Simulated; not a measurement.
# H_i (antibonding, by N) (−1) in a 96-atom cell of Al3GaN4 (Pm), part 2 of 2

How does the lattice of Al3GaN4 (Pm) respond to H_i (antibonding, by N) at charge −1, and which states lie at the filling edge? The model is a cell of 96 host atoms with 1 H put in.

Plane-wave PAW DFT, PBEsol; relaxation and single points of a defect supercell at fixed charge in a uniform background.

So far: Set-up; Relaxation, PBEsol.

## 2. Relaxation, PBEsol (continued)

Level of this step: plane-wave PAW DFT, PBEsol; relaxation of all atoms of a defect supercell at fixed charge in a uniform background.

The steps of the relaxation:

```csv
step,energy less that of the first step (eV),largest force component (eV/Å)
1,0.0000,3.4385
2,-2.1296,1.5898
3,-3.2218,0.9516
4,-3.5473,1.7024
5,-4.3369,3.2652
6,-5.3603,3.5257
7,-6.4199,1.0048
8,-6.5617,0.4006
9,-6.6001,0.6396
10,-6.6265,0.0633
11,-6.6274,0.0438
12,-6.6278,0.0066
```

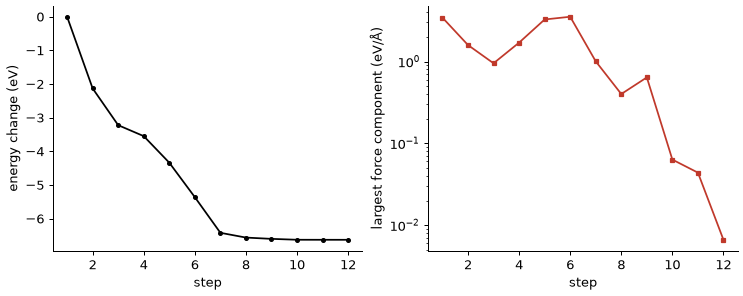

Energy and largest force along the relaxation.

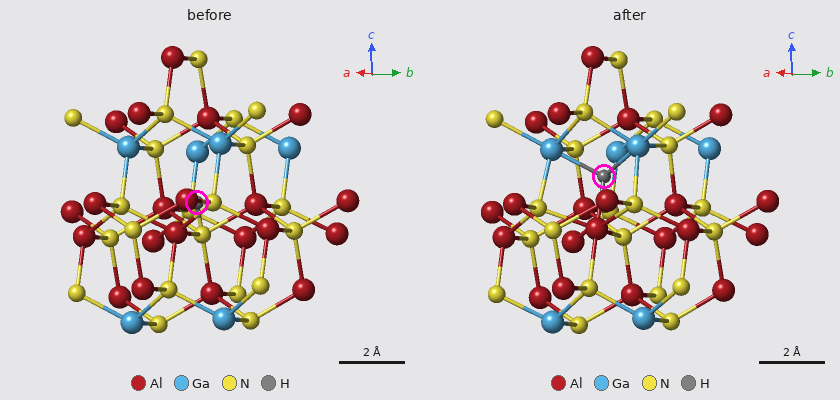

Before and after: the atoms that start within 5 Å of the centre. H97, which moves most, is ringed if it is among them.

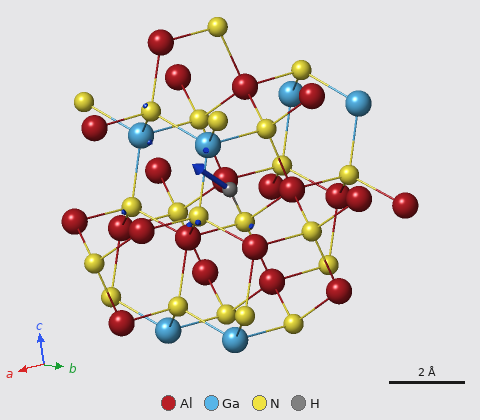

Displacements in the relaxation from the typed sites near the centre, scaled, the mean shift taken out; the longest in the cell stands for 1.21 Å.

The atoms that moved most (Å, from the sites as typed, ahead of the random displacement, the mean shift of all atoms taken out):

```csv
atom,dx,dy,dz,length
H97,0.914,0.000,0.794,1.211
Al73,-0.043,0.000,0.135,0.142
Ga92,-0.030,-0.090,-0.068,0.117
Ga76,-0.030,0.089,-0.067,0.115
N96,0.070,0.073,-0.054,0.115
N80,0.069,-0.074,-0.053,0.114
N78,-0.073,0.000,-0.062,0.095
N79,0.055,0.001,0.071,0.090
```

The largest force component ends at 0.0066 eV/Å, within the tolerance of 0.02 eV/Å. The energy fell by 6.63 eV, counted from the randomly displaced start.

Neighbours of H97 at the end:

```csv
atom,distance (Å)
Al73,1.747
Ga92,1.820
Ga76,1.821
N78,2.258
N77,2.308
N93,2.308
N80,2.329
N96,2.329
N79,2.364
```

## 3. Single point on the relaxed structure

The relaxed structure is kept and the sampling changed to a 2×2×2 shifted mesh. This run also reports how far each state near the gap is spread.

The sampling is now a 2×2×2 shifted mesh.

Contents of qm1.point/input.yaml:

```yaml
crystal:
  checkpoint: "../qm1.relax.run"
  host: checkpoint
total_charge: -1
basis:
  ecutwfc: 420
  xc_grid: 2
hamiltonian:
  xc: pbesol
kpoints:
  mp_grid: { grid: [2, 2, 2], shift: [0.5, 0.5, 0.5] }
scf:
  occupations: { method: fermi_dirac, width: 0.01 }
  max_iter: 60
output:
  forces: true
  eigenvalues: true
  charged_corrections:
    epsilon: [4.99, 4.79, 4.8]
    static_epsilon: [9.98, 8.63, 8.67]
    defect_position: [0.594328, 0.5, 0.673673]
  eigenstates: { localisation: true }
  populations: true
  band_densities: [{ bands: [v1, v1] }, { bands: [c1, c1] }]
  write_density: true
  write_potential: true
  volumetric_format: npy
  elf: true
checkpoint:
  read: "../qm1.relax.run"
  write: "../qm1.point.run"
  compress: false
  write_wavefunctions: false
  write_every: 100000
```

Started as:

```bash
$ dft run input.yaml --threads 4 --pin off --max-ram 7536MiB --backend cpu --events-out ev --progress --plain --runs-dir out
```

Numbers of over 12 decimals in the logs are rounded to 6 here.

What it wrote:

```text
[...]
crystal.checkpoint: the structure is that of <dir>, a `relax` run, at its step 12: its result, under pbesol at a charge of -1 e; 97 atoms read, 0 with a starting moment; crystal.structure_sha256 for this input is
[...]
Crystal: 97 atoms, lattice volume = 1026.364 Å³
Basis set: ecut = 420 eV, 20007 PW (Γ), exchange–correlation on 144×128×150 points (8 copies of the dense FFT grid, shifted against one another)
Bands: 350, of which v1, the nominal top of the filled ones, is band 253 counted from 1 (252 counted from 0)
Symmetry: 1 space group operations
[...]
k-points: 4 of 8 (time reversal used)
[...]
iter 1 solved again at ethr=4.45e-8 eV; its pass at ethr=3.10e-3 eV (dr2=2.25e-4 eV) is discarded
[...]
SCF iter   6: F=-82091.880343 eV  HF=-82091.880343 eV  |F-HF|=8.29e-10  |Δ(HF+E_count)|=   5.08e-9  Δρ=2.76e-7  dr2=1.46e-9  ethr=4.27e-12  ⟨swp⟩=6.5  Hψ=7479  notcnv=0
SCF 1 converged in 6 iterations: F = -82091.880343 eV  dr2 = 1.46e-9
[...]
SCF converged after 6 iterations
Free energy (F): -82091.880343 eV
[...]
Internal energy: -82091.880343 eV  (E = F + TS)
E sigma→0 (E₀):  -82091.880343 eV
Fermi energy:    10.525514 eV
[...]
--- Forces (eV/Å), atoms counted from 1 ---
  atom   1  Al    -0.00022823     0.00329669     0.00129000
  atom   2  Al    -0.00077351    -0.00049262     0.00108729
  [... 70 atoms left out ...]
  atom  73  Al     0.00202589     0.00008561     0.00431257
  atom  74  Al    -0.00076261     0.00296231     0.00302564
  atom  75  Al    -0.00130019    -0.00391793    -0.00083246
  atom  76  Ga     0.00013332     0.00808945    -0.00581569
  atom  77  N      0.00241959    -0.00052273    -0.00378558
  atom  78  N      0.00136395     0.00019928     0.00362747
  [... 12 atoms left out ...]
  atom  91  Al    -0.00123388     0.00166640    -0.00036130
  atom  92  Ga    -0.00008100     0.01162876     0.00119636
  atom  93  N     -0.00345162    -0.00009897     0.00267017
  [... 3 atoms left out ...]
  atom  97  H     -0.00333969    -0.00001721     0.00651596
  max |Σ_I F_I| component: 7.53e-5 eV/Å
[...]
F Makov-Payne    = n/a  (the rows are of the electrons' constant alone; dft place-levels tells what screens the charge)
[...]
--- Band table (eV) ---
[...]
[... further k-points left out ...]
--- Löwdin populations: 97 sites ---
  site symbol       q [e]
     0     Al      1.9211
     1     Al      1.9179
  [... 70 atoms left out ...]
    72     Al      1.9749
    73     Al      1.9189
    74     Al      1.9282
    75     Ga     12.3125
    76      N      5.9422
    77      N      6.0006
  [... 12 atoms left out ...]
    90     Al      1.9282
    91     Ga     12.3127
    92      N      5.9421
  [... 3 atoms left out ...]
    96      H      1.2214
  spilling = 0.005573 (of n_electrons = 506.000000)
--- Band densities, each state counted as filled ---
  window                                       electrons  max residual (eV)  cut levels
  bands: [v1, v1]                               2.000000             3.5e-9           0
  bands: [c1, c1]                               2.000000             8.3e-6           0
```

Run time: 2.4 min. Hardware: 4 threads of Arm Neoverse V1, shared host; peak memory 5.8 GiB.

Reading the cycles: dr2 is the Hartree energy of the density residual (eV), the measure of convergence; HF is the Harris–Foulkes estimate of the energy, which meets the free energy F at convergence.

Under PBEsol at a 2×2×2 shifted mesh the largest force component on this structure is 0.01 eV/Å.

From eigenstates.tsv, first k-point; energies on the run's zero. The participation number counts the atoms that a state is spread over, of 97; bands count from 0.

```csv
spin,band,energy (eV),occupation,participation,largest share on,share
both,247,7.329,2.00,39.7,N71,0.06
both,248,7.360,2.00,49.7,N23,0.05
both,249,7.373,2.00,39.3,N95,0.08
both,250,7.553,2.00,53.9,N71,0.04
both,251,7.612,2.00,26.8,N63,0.09
both,252,9.072,2.00,6.7,H97,0.35
both,253,11.976,0.00,83.9,N39,0.02
both,254,12.339,0.00,88.0,Al90,0.02
both,255,12.697,0.00,88.0,Ga20,0.02
both,256,12.845,0.00,90.2,Ga4,0.02
both,257,12.945,0.00,86.3,Ga84,0.02
```

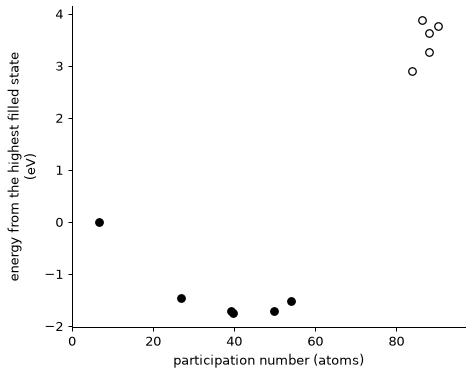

States next to the filling edge at the first k-point: energy against spread. Filled marks are occupied, open marks empty.

Under PBEsol at the first k-point of a 2×2×2 shifted mesh, the highest filled state is spread over 7 of 97 atoms, and the lowest empty one, 2.90 eV above it, is spread over 84 of 97 atoms.

Valence electrons by atom (Löwdin), nearest atoms first, with the excess over far atoms of the same element, which can also hold differences between inequivalent host sites (the log counts sites from 0):

```csv
atom,distance from the centre (Å),electrons,excess
N78,1.12,6.001,0.052
H97,1.21,1.221,-
Al73,1.74,1.975,0.051
Al75,1.83,1.928,0.004
Al91,1.83,1.928,0.004
N77,2.40,5.942,-0.006
N93,2.41,5.942,-0.006
Ga76,2.70,12.313,0.025
```

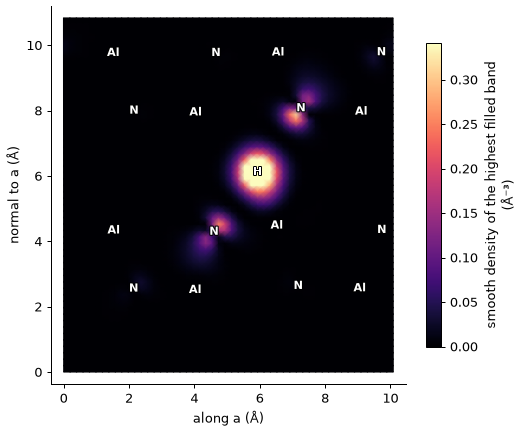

Smooth density of the highest filled band in the ac plane at fractional y = 0.500, through the centre, with atoms of Al and N and H within 0.45 Å of it.

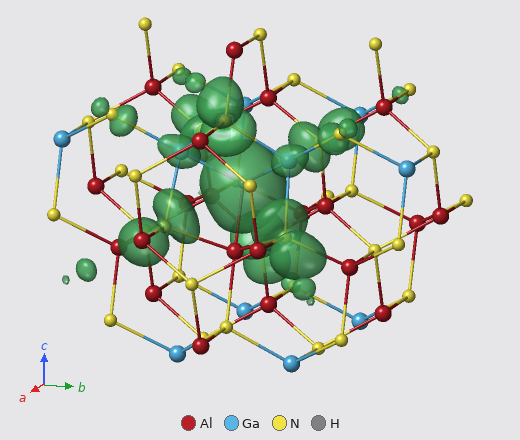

Surface of smooth density of the highest filled band = 0.017 Å⁻³, which holds about 70 % of the integral of its size. Atoms within 5.5 Å of the centre are drawn.

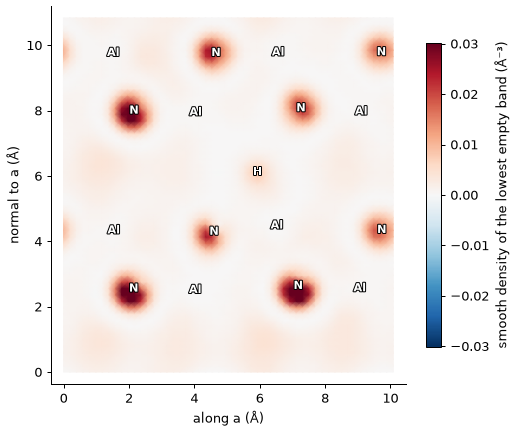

Smooth density of the lowest empty band in the ac plane at fractional y = 0.500, through the centre, with atoms of Al and N and H within 0.45 Å of it.

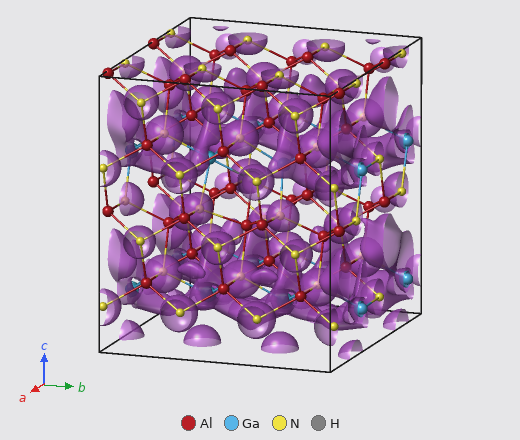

Surfaces of smooth density of the lowest empty band = ±0.0033 Å⁻³, which hold about 50 % of the integral of its size. The two colours are the two signs. H lies hidden behind other atoms in this view.

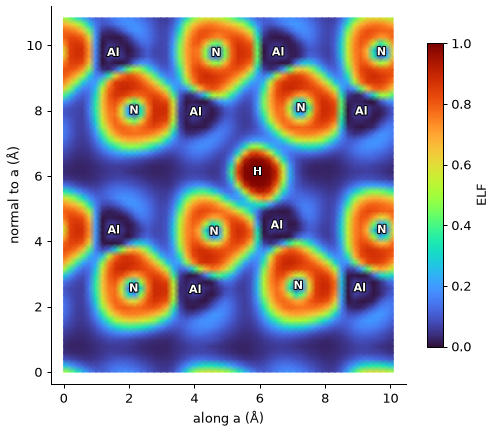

ELF in the ac plane at fractional y = 0.500, through the centre, with atoms of Al and N and H within 0.45 Å of it. It is the smooth field of the valence electrons, not physical close to the nuclei.

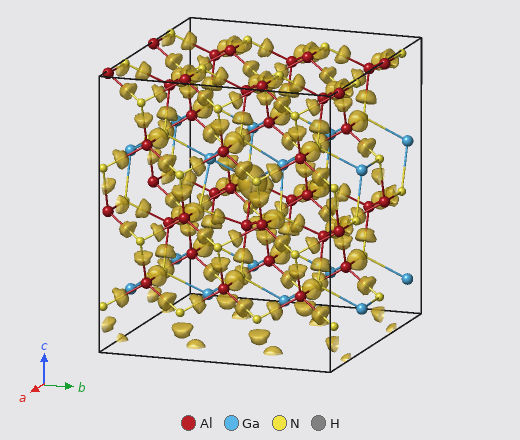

Surface of ELF = 0.85. H lies hidden behind other atoms in this view.

From the caveats of place-levels on the PBEsol run of this state at a 2×2×2 shifted mesh, each cut to its opening words:

- charge −1: its displacements don't fall off away from the defect: farther atoms stand 0.017 Å off the host's places

## 4. What came out

* charge: −1
* total moment: none, the run has no spin polarisation
* energy gained in the first finished relaxation of this state as set up: 6.63 eV, from the start as set up
* largest displacement from the places given at the start: 1.21 Å
* neighbours of H97: Al 1.75, Ga 1.82, Ga 1.82, N 2.26, N 2.31, N 2.31, N 2.33, N 2.33, N 2.36 Å
* correction by place-levels, image charge and alignment (PBEsol): 0.20 eV
* highest filled state at the first k-point: spread over 7 of 97 atoms
* lowest empty state at the first k-point: 2.90 eV above it, spread over 84 of 97 atoms

What this shows: At charge −1 the cell relaxes by 6.63 eV from its start (a figure that depends in part on that start) in its first finished relaxation; after the last one (PBEsol) atoms stand up to 1.21 Å from the places given at the start; at the first k-point the highest filled state is spread over 7 of 97 atoms and the lowest empty one lies 2.90 eV above it. place-levels (PBEsol) holds charge −1 at 0 μB, and puts (0/−1) at 1.80 eV (no change of the lowest state) above the valence top, with a gap of 3.48 eV. The energy fell by 6.628 eV from the randomly displaced start; against the sites as typed, H97 ends farthest off, by 1.21 Å, once the mean shift is taken out. H97 ends 1.21 Å from where it was put, so the defect's name tells the start alone. Against a neutral run at the same places, place-levels reads the difference in charge as narrow (1.47 Å where it is widest against the cell, wide from 1.63 Å); the carrier so read can be that of either run. Keep in mind: PBEsol makes the gap too small and tends to spread out bound carriers.

[Logs are printed without paths, hosts, clocks, repeated set-up lines and the standing remarks that a program may print on its own settings, such as how far it seeks lower states.]

[Hosts, paths, dates, database ids (printed as entryN), source tags and the programs' standing remarks are cut or masked in the printed files.]

[A defect's name tells the site on which it was built; relaxed atoms can leave that site.]

[For some hosts the program warned that the k-mesh of the response run may be too coarse for force constants and the static dielectric constant; such warnings are not shown here.]
